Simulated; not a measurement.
System: KBr, space group Pm-3m.

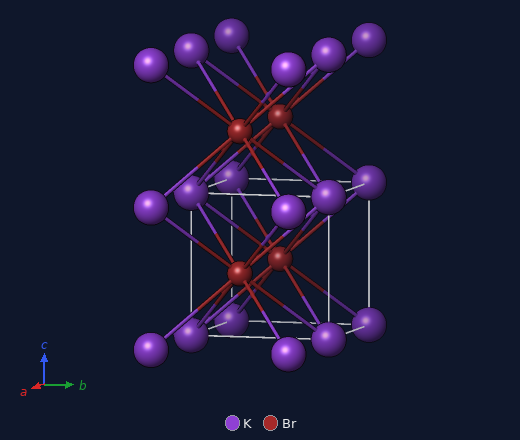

The structure (potassium purple, bromine red). 2×1×2 cells are drawn. Some periodic images of atoms are drawn too.

It takes space group Pm-3m (No. 221, cubic). The conventional cell has a = 3.827 Å, b = 3.827 Å, c = 3.827 Å, α = 90.00°, β = 90.00°, γ = 90.00°. Nearest to K lie 8 Br at 3.31 Å. Nearest to Br lie 8 K at 3.31 Å. Farther neighbours and most contacts between anions are not listed.

```xyz
2
Lattice="3.8273 0.0000 0.0000 0.0000 3.8273 0.0000 0.0000 0.0000 3.8273" Properties=species:S:1:pos:R:3 pbc="T T T"
K     0.0000    0.0000    0.0000
Br    1.9137    1.9137    1.9137
```

Computed with an electronic-structure code: DFT LDA, scalar-relativistic, plane waves, PseudoDojo norm-conserving pseudopotentials. Settings: cutoff 979.61 eV, 6×6×6 k-mesh, Gaussian occupations, smearing width 0.01 eV, band mesh 18×18×18. Semilocal functionals usually give gaps that are too small, and light masses that are too light along with them. Spin–orbit coupling is left out, which can shift and split bands of the heavier elements.

Question: Predict the electronic bands.

The 16 valence electrons fill 8 bands exactly, which allows a gap. The path shows an indirect gap of 4.03 eV (valence top at M, conduction bottom at Γ). The least direct gap is 4.36 eV.

The electronic bands at the labelled points (eV, zero at the Fermi level of the run; v1 is the highest filled band, c1 the lowest empty one):

| point | v3 | v2 | v1 | c1 | c2 | c3 | c4 |
| --- | --- | --- | --- | --- | --- | --- | --- |
| Γ | -2.34 | -2.34 | -2.34 | 2.02 | 3.31 | 3.31 | 7.78 |
| X | -4.59 | -2.36 | -2.36 | 4.79 | 4.84 | 6.24 | 6.70 |
| M | -3.77 | -3.77 | -2.02 | 2.88 | 4.34 | 5.88 | 5.88 |
| Γ | -2.34 | -2.34 | -2.34 | 2.02 | 3.31 | 3.31 | 7.78 |
| R | -3.96 | -3.96 | -3.96 | 5.46 | 5.46 | 5.46 | 7.85 |
| X | -4.59 | -2.36 | -2.36 | 4.79 | 4.84 | 6.24 | 6.70 |
| jump to R | -3.96 | -3.96 | -3.96 | 5.46 | 5.46 | 5.46 | 7.85 |
| M | -3.77 | -3.77 | -2.02 | 2.88 | 4.34 | 5.88 | 5.88 |

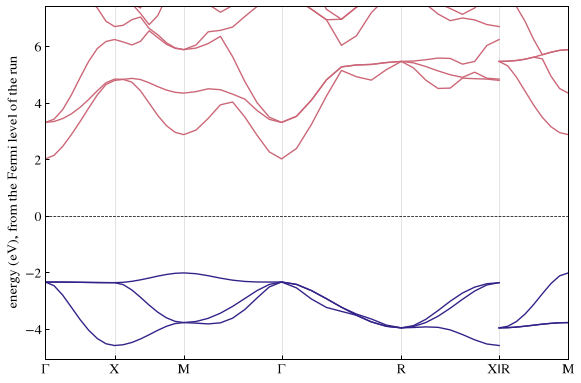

Electronic bands along the path; lines of filled and empty bands in two colours.

Wall times in the study that this comes from, which may hold more runs than are used here (LDA, KBr, 2 atoms, cutoff 979.6 eV), all on 4 threads of Arm Neoverse V1, shared host:

| run | k-mesh | dense mesh | runs | wall time |
| --- | --- | --- | --- | --- |
| SCF | 6×6×6 | – | 2 | 0.78 to 0.98 s each |
| SCF, dense-mesh levels and bands, from a saved state | 6×6×6 | 18×18×18 | 1 | 6 s |
| SCF and states at listed k-points, from a saved state | 6×6×6 | – | 1 | 5.4 s |
| SCF and states at listed k-points | 4×4×4 | – | 6 | 0.74 to 1.1 s each |
| DFPT phonons | 6×6×6 | – | 1 | 12 s |

[Launcher and loader lines and one remark on files are left out of these logs.]

[Logs are printed without paths, hosts, clocks, repeated set-up lines and the standing remarks that a program may print on its own settings, such as how far it seeks lower states.]

[Hosts, paths, dates, database ids (printed as entryN), source tags and the programs' standing remarks are cut or masked in the printed files.]
